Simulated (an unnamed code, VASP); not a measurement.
# HgSe: VASP beside the unnamed code

Aim: how closely do two programs agree when they are given the same cell, functional and k mesh? The cell comes out of the VASP series on this material, whose earlier steps may have relaxed, scaled or displaced it; both programs get it as it stands.

Method: plane waves, with VASP 6.6.1 beside it; band structure at PBEsol, spin-orbit coupling, in the unnamed code.

### 1. The structure

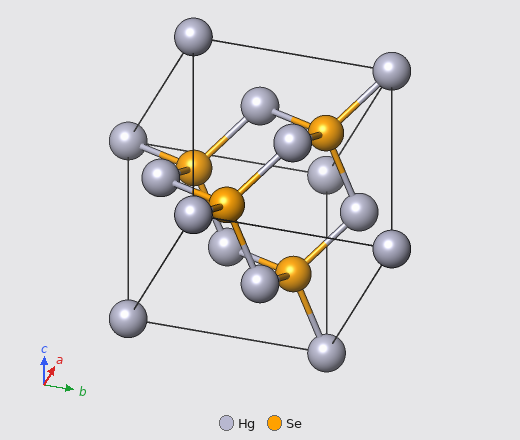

The starting structure, seen from a free direction (mercury light grey, selenium orange). This picture shows the conventional cell, with its axes. Bonds to atoms that aren't drawn are left out. Some periodic images of atoms are drawn too.

### 2. The unnamed code: band structure, PBEsol, spin-orbit coupling

The unnamed code runs on its fully relativistic PAW (standard-fr) files.

Levels along a path test the potential and the projectors away from the mesh points.

input.yaml reads:

```yaml
crystal:
  lattice:
    - [0.0, 3.039, 3.039]
    - [3.039, 0.0, 3.039]
    - [3.039, 3.039, 0.0]
  atoms:
    - { symbol: Hg, position: [0.0, 0.0, 0.0] }
    - { symbol: Se, position: [0.25, 0.25, 0.25] }
hamiltonian:
  xc: pbesol
  pseudopotentials: { kind: paw_fr }
magnetization:
  noncollinear: true
  spin_orbit: true
kpoints:
  mp_grid: { grid: [8, 8, 8] }
  band_path:
    path:
      - [0.0, 0.0, 0.0]
      - [0.16667, 0.0, 0.16667]
      - [0.33333, 0.0, 0.33333]
      - [0.5, 0.0, 0.5]
      - [0.5, 0.08333, 0.58333]
      - [0.5, 0.18333, 0.68333]
      - [0.5, 0.25, 0.75]
      - [0.45, 0.3, 0.75]
      - [0.40833, 0.34167, 0.75]
      - [0.35, 0.35, 0.7]
      - [0.225, 0.225, 0.45]
      - [0.075, 0.075, 0.15]
      - [0.03333, 0.03333, 0.03333]
      - [0.23333, 0.23333, 0.23333]
      - [0.4, 0.4, 0.4]
      - [0.51667, 0.46667, 0.51667]
      - [0.55833, 0.38333, 0.55833]
      - [0.60833, 0.28333, 0.60833]
      - [0.60833, 0.25, 0.64167]
      - [0.55833, 0.25, 0.69167]
      - [0.51667, 0.25, 0.73333]
      - [0.5, 0.3, 0.7]
      - [0.5, 0.38333, 0.61667]
      - [0.5, 0.48333, 0.51667]
      - [0.475, 0.475, 0.55]
      - [0.425, 0.425, 0.65]
      - [0.38333, 0.38333, 0.73333]
      - [0.59167, 0.18333, 0.59167]
      - [0.55, 0.1, 0.55]
      - [0.5, 0.0, 0.5]
    npoints: 1
scf:
  occupations: { method: gaussian, width: 0.02 }
  n_extra_bands: 14
output:
  forces: true
  stress: true
  eigenvalues: true
```

Run with:

```console
dft run input.yaml --threads 2 --pin off --max-ram 4608MiB --backend cpu --events-out ev --progress --plain --runs-dir out
```

Numbers of over 12 decimals in the logs are rounded to 6 here.

Log:

```text
scf.n_extra_bands = 14 over 36 filled bands (N_el = 36.0): the run solves 50 bands
Engine: dft, aarch64-unknown-linux-gnu
Pseudopotentials: kind: paw_fr
Pseudopotential: Hg, paw_fr, valence charge 20, recommended cutoff 420 eV (normal), Hg.paw#standard-fr
Pseudopotential: Se, paw_fr, valence charge 16, recommended cutoff 420 eV (normal), Se.paw#standard-fr
Functional definition: PBEsol
  exchange = pbesol_x
  correlation = pbesol_c
non-collinear run that drives no moment, with spin-orbit: no starting moment large enough to seed its density (crystal.atoms[].spin), no starting occupations that ask for one, no magnetisation constraint and no magnetic field, so the semilocal B_xc is pinned to zero
Crystal: 2 atoms, lattice volume = 56.133 Å³
Basis set: ecut = 420 eV, 1067 PW (Γ), exchange–correlation on 60×60×60 points (8 copies of the dense FFT grid, shifted against one another)
Bands: 50, of which v1, the nominal top of the filled ones, is band 36 counted from 1 (35 counted from 0)
Symmetry: 24 space group operations + 24 with time reversal
Magnetic group: BNS 216.75 (UNI 1577), of the structure as read, at distance tolerance 3.8e-5 Å
k-points: 29 of 512 (time reversal used)
Projection manifold: j_resolved (fully-relativistic pseudo-atomic orbitals)
Non-local potential: Hg, projectors of the file, l = 0: 3, l = 1: 4, l = 2: 4, l = 3: 2
Non-local potential: Se, projectors of the file, l = 0: 2, l = 1: 4, l = 2: 6, l = 3: 2
PAW form: soft (Blöchl's): semilocal exchange-correlation on the pseudo side does not see the compensation charge
PAW frozen core: Hg, regenerated for the run's functional, and the local potential with it (the file was generated under x = pbe(κ = 0.804, μ = 0.219515), c = pbe(β = 0.066725))
PAW frozen core: Se, regenerated for the run's functional, and the local potential with it (the file was generated under x = pbe(κ = 0.804, μ = 0.219515), c = pbe(β = 0.066725))
PAW one-centre angular grid: Hg, 590 points (default); XC on 64 Gauss nodes
PAW one-centre angular grid: Se, 590 points (default); XC on 96 Gauss nodes
Initial density: superposition of atomic densities (chi_scale 0.1, normalization cell, long waves kept (reshape's long-wave potential 0.00 eV rms))
Initial wavefunctions: pseudopotential atomic-orbital guess
Functional: x = pbesol(κ = 0.804, μ = 0.123457), c = pbesol(β = 0.046)
SCF iter   1: F=—  HF=-19132.816160 eV  |F-HF|=—  |Δ(HF+E_count)|=         —  Δρ=2.92e-2  dr2=4.29e-1  dr2_m=0.00e0 (ungated)  ethr=3.10e-3  |M|=0.00e0 ∫|m|=0.00e0 μB  |m|>n=0.0e0 m-floor=0.0e0 τ_xc=0.0e0  β_m=0.30  ⟨swp⟩=7.2  Hψ=6622  notcnv=0  defer=52
preconditioner: auto → none  [metal: Δε(μ)=0.000 eV  Ē_g=13.840 eV  σ=0.020 eV  W_gap=0.00  n_scr=14 (ndim 8)  ℏωp=21.0 eV  f_vac=0.177  D(μ)=0.22/eV (n_scr^D=0)  sad-step TF]
SCF iter   2: F=—  HF=-19132.727973 eV  |F-HF|=—  |Δ(HF+E_count)|=   8.82e-2  Δρ=2.08e-2  dr2=2.06e-1  dr2_m=0.00e0 (ungated)  ethr=1.19e-3  |M|=0.00e0 ∫|m|=0.00e0 μB  |m|>n=0.0e0 m-floor=0.0e0 τ_xc=0.0e0  β_m=0.62  ⟨swp⟩=2.0  Hψ=1870  notcnv=0  defer=212
SCF iter   3: F=—  HF=-19132.655539 eV  |F-HF|=—  |Δ(HF+E_count)|=   7.24e-2  Δρ=3.46e-3  dr2=4.09e-3  dr2_m=0.00e0 (ungated)  ethr=5.73e-4  |M|=0.00e0 ∫|m|=0.00e0 μB  |m|>n=0.0e0 m-floor=0.0e0 τ_xc=0.0e0  β_m=0.63  ⟨swp⟩=2.7  Hψ=1985  notcnv=0  defer=214
SCF iter   4: F=—  HF=-19132.653893 eV  |F-HF|=—  |Δ(HF+E_count)|=   1.65e-3  Δρ=6.69e-4  dr2=1.47e-4  dr2_m=0.00e0 (ungated)  ethr=1.14e-5  |M|=0.00e0 ∫|m|=0.00e0 μB  |m|>n=0.0e0 m-floor=0.0e0 τ_xc=0.0e0  β_m=0.68  ⟨swp⟩=2.0  Hψ=2338  notcnv=0  defer=214
SCF iter   5: F=—  HF=-19132.653855 eV  |F-HF|=—  |Δ(HF+E_count)|=   3.88e-5  Δρ=2.37e-4  dr2=2.99e-5  dr2_m=0.00e0 (ungated)  ethr=4.09e-7  |M|=0.00e0 ∫|m|=0.00e0 μB  |m|>n=0.0e0 m-floor=0.0e0 τ_xc=0.0e0  β_m=0.63  ⟨swp⟩=2.0  Hψ=2410  notcnv=0  defer=214
SCF iter   6: F=—  HF=-19132.653842 eV  |F-HF|=—  |Δ(HF+E_count)|=   1.29e-5  Δρ=4.42e-5  dr2=1.07e-6  dr2_m=0.00e0 (ungated)  ethr=8.30e-8  |M|=0.00e0 ∫|m|=0.00e0 μB  |m|>n=0.0e0 m-floor=0.0e0 τ_xc=0.0e0  β_m=0.66  ⟨swp⟩=2.0  Hψ=2050  notcnv=0  defer=214
SCF iter   7: F=-19132.653842 eV  HF=-19132.653842 eV  |F-HF|=1.68e-8  |Δ(HF+E_count)|=   1.54e-7  Δρ=1.18e-5  dr2=4.85e-8  dr2_m=0.00e0 (ungated)  ethr=2.78e-10  |M|=0.00e0 ∫|m|=0.00e0 μB  |m|>n=0.0e0 m-floor=0.0e0 τ_xc=0.0e0  ⟨swp⟩=10.4  Hψ=7126  notcnv=0
SCF 1 converged in 7 iterations: F = -19132.653842 eV  dr2 = 4.85e-8
  greatest PAW one-centre occupation: 1.000 electrons in one spin orbital (limit 2), on the Hg atom at site 0 (counted from 0), in its partial waves of l = 0
NSCF: frozen V_eff on 30 k-points
SCF converged after 7 iterations
Magnetization: |M| = 0.0000 μB,  M = (+0.0000, +0.0000, +0.0000) μB
Absolute magnetization: 0.0000 μB (∫|m|)
  site 0: m = (+0.0000, +0.0000, +0.0000) μB, |m| = 0.0000 μB  (R = 1.09 Å)
  site 1: m = (+0.0000, +0.0000, +0.0000) μB, |m| = 0.0000 μB  (R = 1.09 Å)
Free energy (F): -19132.653842 eV
Harris-Foulkes:  -19132.653842 eV  (|F-HF|=1.68e-8)
Internal energy: -19132.653798 eV  (E = F + TS)
E sigma→0 (E₀):  -19132.653820 eV
Entropy (-TS):   -0.000044 eV (-0.022 meV/atom)
Fermi energy:    8.843602 eV
--- Per-component energies (eV) ---
  E_band       = -882.876011
  E_kinetic    = 722.248226
  E_local      = -5772.952351  (includes V_loc(G=0)·N_el)
  E_nonlocal   = -530.756586
  E_hartree    = 2638.300223
  E_xc         = -322.154990
  E_vxc        = -359.672445  (∫ρ·V_xc dr)
  E_paw        = -11697.918941  (= ΣΔE_a)
  E_vpaw       = -218.345660  (= ΣTr[D̂ρ^β])
  E_aug_tail   = 0.000259  (compensation charges beyond the density's cutoff)
  E_ewald      = -4170.766268
  E_core_change = 1.346630  (= ΣΔE_core)
  E_smearing   = -0.000044  (= −TS)
  E_closure    = -0.000000  (closes the sum)
  Σ components = -19132.653842   (vs F -19132.653842, Δ=0.00e0)
--- Forces (eV/Å), atoms counted from 1 ---
  atom   1  Hg     0.00000000     0.00000000    -0.00000000
  atom   2  Se    -0.00000000    -0.00000000     0.00000000
  max |Σ_I F_I| component: 3.24e-17 eV/Å
--- Stress (GPa, compression-positive) ---
        0.897991      -0.000000       0.000000
        0.000000       0.897991       0.000000
        0.000000       0.000000       0.897991
  P = ⅓ Tr σ = 0.8980 GPa (8.980 kbar)
--- Band table (eV; the first three rows and the last of 29) ---
  k-point 0: bands = [... 32 lower, 8.6104, 8.6104, 8.8436, 8.8436, 8.8436, 8.8436, 13.1517, 13.1517, ... 10 higher]
  k-point 1: bands = [... 32 lower, 8.5034, 8.5034, 8.6350, 8.7337, 9.3328, 9.3328, 13.2837, 13.2837, ... 10 higher]
  k-point 2: bands = [... 32 lower, 8.1361, 8.1361, 8.2576, 8.3950, 9.7437, 9.7437, 13.7788, 13.7788, ... 10 higher]
  k-point 28: bands = [... 32 lower, 5.7880, 6.0776, 6.2440, 6.3862, 12.2579, 12.4573, 13.7222, 13.8169, ... 10 higher]
```

Elapsed: 18 s, on 2 threads of Arm Neoverse V2, shared host; peak memory 0.55 GiB.

### 3. VASP: band structure, PBEsol, spin-orbit coupling

The same cell, functional, mesh and smearing now go to VASP, with its own data sets and cutoff.

Lines of VASP's logs that name or quote its potential files are left out.

INCAR reads:

```
SYSTEM = HgSe
PREC = Accurate
ENCUT = 400
EDIFF = 1E-06
NELM = 100
ISMEAR = 0
SIGMA = 0.02
LREAL = .FALSE.
ALGO = Normal
GGA = PS
LNONCOLLINEAR = .TRUE.
MAGMOM = 0 0 0 0 0 0
NBANDS = 30
GGA_COMPAT = .FALSE.
LASPH = .TRUE.
LSORBIT = .TRUE.
LORBIT = 11
LWAVE = .FALSE.
LCHARG = .FALSE.
KPAR = 4
ISIF = 2
```

POSCAR reads:

```
HgSe
1.0
    0.0000000000      3.0390000000      3.0390000000
    3.0390000000      0.0000000000      3.0390000000
    3.0390000000      3.0390000000      0.0000000000
Hg Se
1 1
Direct
    0.0000000000      0.0000000000      0.0000000000
    0.2500000000      0.2500000000      0.2500000000
```

KPOINTS reads:

```
Automatic mesh
0
Gamma
8 8 8
0 0 0
```

KPOINTS_OPT reads:

```
Line mode
16
Line-mode
Reciprocal
  0.00000000   0.00000000   0.00000000 GAMMA
  0.50000000   0.00000000   0.50000000 X

  0.50000000   0.00000000   0.50000000 X
  0.50000000   0.25000000   0.75000000 W

  0.50000000   0.25000000   0.75000000 W
  0.37500000   0.37500000   0.75000000 K

  0.37500000   0.37500000   0.75000000 K
  0.00000000   0.00000000   0.00000000 GAMMA

  0.00000000   0.00000000   0.00000000 GAMMA
  0.50000000   0.50000000   0.50000000 L

  0.50000000   0.50000000   0.50000000 L
  0.62500000   0.25000000   0.62500000 U

  0.62500000   0.25000000   0.62500000 U
  0.50000000   0.25000000   0.75000000 W

  0.50000000   0.25000000   0.75000000 W
  0.50000000   0.50000000   0.50000000 L

  0.50000000   0.50000000   0.50000000 L
  0.37500000   0.37500000   0.75000000 K

  0.62500000   0.25000000   0.62500000 U
  0.50000000   0.00000000   0.50000000 X
```

PAW data sets: Hg and Se (PBE family, release 64).

Run with:

```console
mpirun -np 4 vasp_ncl
```

Log:

```text
[banner, memory and clock lines left out]
running    4 mpi-ranks, on    1 nodes
 distrk:  each k-point on    1 cores,    4 groups
 distr:  one band on    1 cores,    1 groups

 POSCAR found type information on POSCAR HgSe
 POSCAR found :  2 types and       2 ions
|                                                                             |
|               ----> ADVICE to this user running VASP <----                  |
|                                                                             |
|     You enforced a specific xc type in the INCAR file but a different       |
|     [... a line on the potential file left out ...]
|     I HOPE YOU KNOW WHAT YOU ARE DOING!                                     |
|                                                                             |

 LDA part: xc-table for (Slater+PW92), standard interpolation
 POSCAR, INCAR and KPOINTS ok, starting setup
 FFT: planning ... GRIDC
 FFT: planning ... GRID_SOFT
 FFT: planning ... GRID
 WAVECAR not read
 entering main loop
       N       E                     dE             d eps       ncg     rms          rms(c)
DAV:   1     0.105487433600E+03    0.10549E+03   -0.71532E+03  2604   0.871E+02
DAV:   2    -0.282215601000E+00   -0.10577E+03   -0.10055E+03  2904   0.245E+02
DAV:   3    -0.538730648845E+01   -0.51051E+01   -0.50686E+01  3034   0.538E+01
DAV:   4    -0.541850527219E+01   -0.31199E-01   -0.31191E-01  2886   0.424E+00
DAV:   5    -0.541866840449E+01   -0.16313E-03   -0.16313E-03  3032   0.285E-01    0.968E+00
DAV:   6    -0.512031336579E+01    0.29836E+00   -0.46439E-01  3312   0.111E+01    0.721E+00
DAV:   7    -0.511122845569E+01    0.90849E-02   -0.18115E-01  2910   0.313E+00    0.299E+00
DAV:   8    -0.510830457253E+01    0.29239E-02   -0.24395E-02  2826   0.209E+00    0.861E-01
DAV:   9    -0.510807614754E+01    0.22842E-03   -0.11712E-03  3000   0.380E-01    0.141E-01
DAV:  10    -0.510798533567E+01    0.90812E-04   -0.78378E-04  2818   0.413E-01    0.462E-02
DAV:  11    -0.510797528760E+01    0.10048E-04   -0.10655E-04  2892   0.152E-01    0.247E-02
DAV:  12    -0.510798041440E+01   -0.51268E-05   -0.28676E-05  2844   0.605E-02    0.222E-02
DAV:  13    -0.510797917522E+01    0.12392E-05   -0.38374E-06  2904   0.271E-02    0.718E-03
DAV:  14    -0.510797909087E+01    0.84351E-07   -0.58923E-07  1968   0.544E-03
   1 F= -.51079791E+01 E0= -.51079571E+01  d E =-.440773E-04  mag=     0.0000    -0.0000    -0.0000
 Start KPOINTS_OPT (optional k-point list driver)
k-point batch [1-43\160]
       N       E                     dE             ncg
DAV:   1     0.129496972460E+04   -0.16354E+05     2588
DAV:   2    -0.325009170600E+04   -0.45451E+04     2928
DAV:   3    -0.345010756652E+04   -0.20002E+03     3128
DAV:   4    -0.345123589092E+04   -0.11283E+01     2952
DAV:   5    -0.345124193143E+04   -0.60405E-02     2994
DAV:   6    -0.345124199476E+04   -0.63330E-04     3038
DAV:   7    -0.345124199567E+04   -0.90937E-06     2364
[...]
k-point batch [130-160\160]
       N       E                     dE             ncg
DAV:   1     0.629538130277E+04   -0.14504E+05     1868
DAV:   2     0.303833061103E+04   -0.32571E+04     2132
DAV:   3     0.289322741813E+04   -0.14510E+03     2200
DAV:   4     0.289240212177E+04   -0.82530E+00     2130
DAV:   5     0.289239803808E+04   -0.40837E-02     2180
DAV:   6     0.289239800129E+04   -0.36787E-04     2166
DAV:   7     0.289239800087E+04   -0.41965E-06     1730
```

OUTCAR, selected parts (step 3):

```text
ion  position               nearest neighbor table
   1  0.000  0.000  0.000-   2 2.63   2 2.63   2 2.63   2 2.63
   2  0.250  0.250  0.250-   1 2.63   1 2.63   1 2.63   1 2.63

  LATTYP: Found a face centered cubic cell.
 ALAT       =     6.0780000000

 Subroutine GETGRP returns: Found 24 space group operations
 (whereof 24 operations were pure point group operations)

The static configuration has the point symmetry T_d .

 Found     43 irreducible k-points:

   k-points           NKPTS =     43   k-points in BZ     NKDIM =     43   number of bands    NBANDS=     30

   dimension x,y,z NGX =    28 NGY =   28 NGZ =   28
   dimension x,y,z NGXF=    56 NGYF=   56 NGZF=   56

   ENCUT  =  400.0 eV  29.40 Ry    5.42 a.u.   7.01  7.01  7.01*2*pi/ulx,y,z

   NELECT =      18.0000    total number of electrons

 k-points in reciprocal lattice and weights: Automatic mesh
   0.00000000  0.00000000  0.00000000       0.002
   0.12500000  0.00000000  0.00000000       0.008
  -0.12500000  0.00000000  0.00000000       0.008
   0.25000000  0.00000000  0.00000000       0.008
  -0.25000000  0.00000000  0.00000000       0.008
   0.37500000  0.00000000  0.00000000       0.008
  -0.37500000  0.00000000  0.00000000       0.008
   0.50000000  0.00000000  0.00000000       0.008
   0.12500000  0.12500000  0.00000000       0.012
[...]
-0.37500000  0.50000000  0.12500000       0.023
  -0.25000000  0.50000000  0.25000000       0.012

 average (electrostatic) potential at core
       1 -41.2010       2 -56.4927

 E-fermi :   1.7090

 k-point     1 :       0.0000    0.0000    0.0000
  band No.  band energies     occupation
    ...
     12      -4.3990      1.00000
     13       0.5977      1.00000
     14       0.5977      1.00000
     15       1.4886      1.00000
     16       1.4886      1.00000
     17       1.7090      0.50000
     18       1.7090      0.50000
     19       1.7090      0.50000
     20       1.7090      0.50000
     21       6.1305      0.00000
    ...

 k-point     2 :       0.1250    0.0000    0.0000
  band No.  band energies     occupation
    ...
     14      -0.2621      1.00000
     15       1.3800      1.00000
     16       1.3800      1.00000
     17       1.5007      1.00000
     18       1.5975      1.00000
     19       2.2047      0.00000
     20       2.2047      0.00000
     21       6.2429      0.00000
     22       6.2429      0.00000
     23       7.1992      0.00000
    ...

 k-point     3 :      -0.1250    0.0000    0.0000
  band No.  band energies     occupation
    ...
     14      -0.2621      1.00000
     15       1.3800      1.00000
     16       1.3800      1.00000
     17       1.5007      1.00000
     18       1.5975      1.00000
     19       2.2047      0.00000
     20       2.2047      0.00000
     21       6.2429      0.00000
     22       6.2429      0.00000
     23       7.1992      0.00000
    ...

  Total        0.4956901      0.4956901      0.4956901      0.0000000      0.0000000     -0.0000000
  in kB       14.1481193     14.1481193     14.1481193      0.0000000      0.0000000     -0.0000000
  external PRESSURE =      14.1481193 kB  Pullay stress =       0.0000000 kB

  energy-cutoff  :      400.00
  volume of cell :       56.13
      direct lattice vectors                 reciprocal lattice vectors
     0.000000000  3.039000000  3.039000000    -0.164527805  0.164527805  0.164527805
     3.039000000  0.000000000  3.039000000     0.164527805 -0.164527805  0.164527805
     3.039000000  3.039000000  0.000000000     0.164527805  0.164527805 -0.164527805

 POSITION                                       TOTAL-FORCE (eV/Angst)
 -----------------------------------------------------------------------------------
      0.00000      0.00000      0.00000         0.000000      0.000000      0.000000
      1.51950      1.51950      1.51950        -0.000000     -0.000000     -0.000000
 -----------------------------------------------------------------------------------
    total drift:                               -0.000000     -0.000000     -0.000000

  FREE ENERGIE OF THE ION-ELECTRON SYSTEM (eV)
  ---------------------------------------------------
  free  energy   TOTEN  =        -5.1079790909 eV

  energy  without entropy=       -5.1079350136  energy(sigma->0) =       -5.10795705

 Spin-Orbit-Coupling matrix elements
 Ion:    1  E_soc:     -0.5823838
 Ion:    2  E_soc:     -0.0464305

 total charge
# of ion       s       p       d       tot
------------------------------------------
    1        0.714   0.430   9.381  10.525
    2        1.464   2.292   0.038   3.794
--------------------------------------------------
tot          2.179   2.721   9.418  14.318

 magnetization (x)
# of ion       s       p       d       tot
------------------------------------------
    1       -0.000   0.000  -0.000   0.000
    2        0.000   0.000   0.000   0.000
--------------------------------------------------
tot          0.000   0.000  -0.000   0.000

 magnetization (y)
# of ion       s       p       d       tot
------------------------------------------
    1       -0.000   0.000   0.000   0.000
    2       -0.000  -0.000   0.000  -0.000
--------------------------------------------------
tot         -0.000  -0.000   0.000  -0.000

 magnetization (z)
# of ion       s       p       d       tot
------------------------------------------
    1       -0.000  -0.000  -0.000  -0.000
    2       -0.000   0.000  -0.000   0.000
--------------------------------------------------
tot         -0.000   0.000  -0.000  -0.000

[... 3 further parts left out ...]
```

The run ends at a pressure of 1.41 GPa.

### 4. Side by side

Known differences besides the PAW data sets themselves: spin-orbit coupling enters by fully relativistic files in the unnamed code and inside the spheres in VASP; the data sets hold 36 valence electrons in the unnamed code (fully relativistic PAW (standard-fr) files) and 18 in VASP; the cutoff is 420 eV in the unnamed code and 400 eV in VASP; the unnamed code makes its cores anew for this functional, VASP keeps those of its PBE data sets. Total energies have different zeros and are not compared.

The two programs side by side:

| quantity | unnamed code | VASP | difference |
| --- | --- | --- | --- |
| pressure (GPa) | 0.90 | 1.41 | -0.52 |

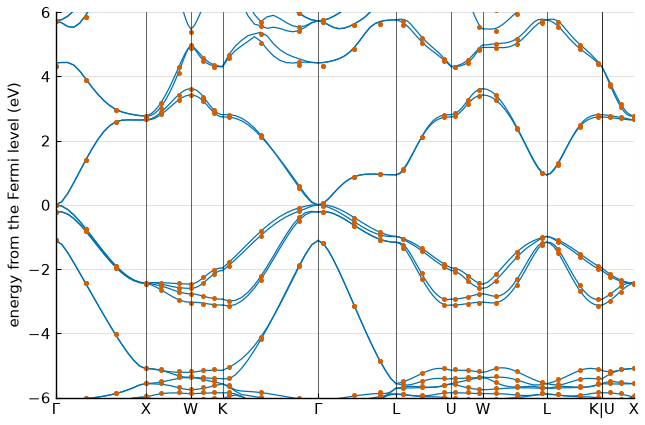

Bands from VASP (lines) and levels from the unnamed code (dots). Dots without a line are higher empty bands that the VASP plot leaves out.

Levels from 3 eV below to 2 eV above the Fermi level differ by 8 meV r.m.s. and 22 meV at most; each VASP level is matched to the nearest of the unnamed code, which flatters the figure a little.

### 5. What came out

* r.m.s. difference of levels near the Fermi level (band structure, PBEsol, spin-orbit coupling): 8.4 meV
* difference in pressure (band structure, PBEsol, spin-orbit coupling): -0.52 GPa

In words: The difference in pressure is -0.52 GPa (band structure, PBEsol, spin-orbit coupling), within the 1 GPa picked in this series as the mark of a large difference. 1 further run on this material is not shown. Differences of this kind measure data sets and numerical settings, not the functional's error against experiment.

[Lines on the potential files, build, host, timing and source positions are cut from VASP's logs without a mark.]

[Logs are printed without paths, hosts, clocks, repeated set-up lines and the standing remarks that a program may print on its own settings, such as how far it seeks lower states.]

[Hosts, paths, dates, database ids (printed as entryN), source tags and the programs' standing remarks are cut or masked in the printed files.]
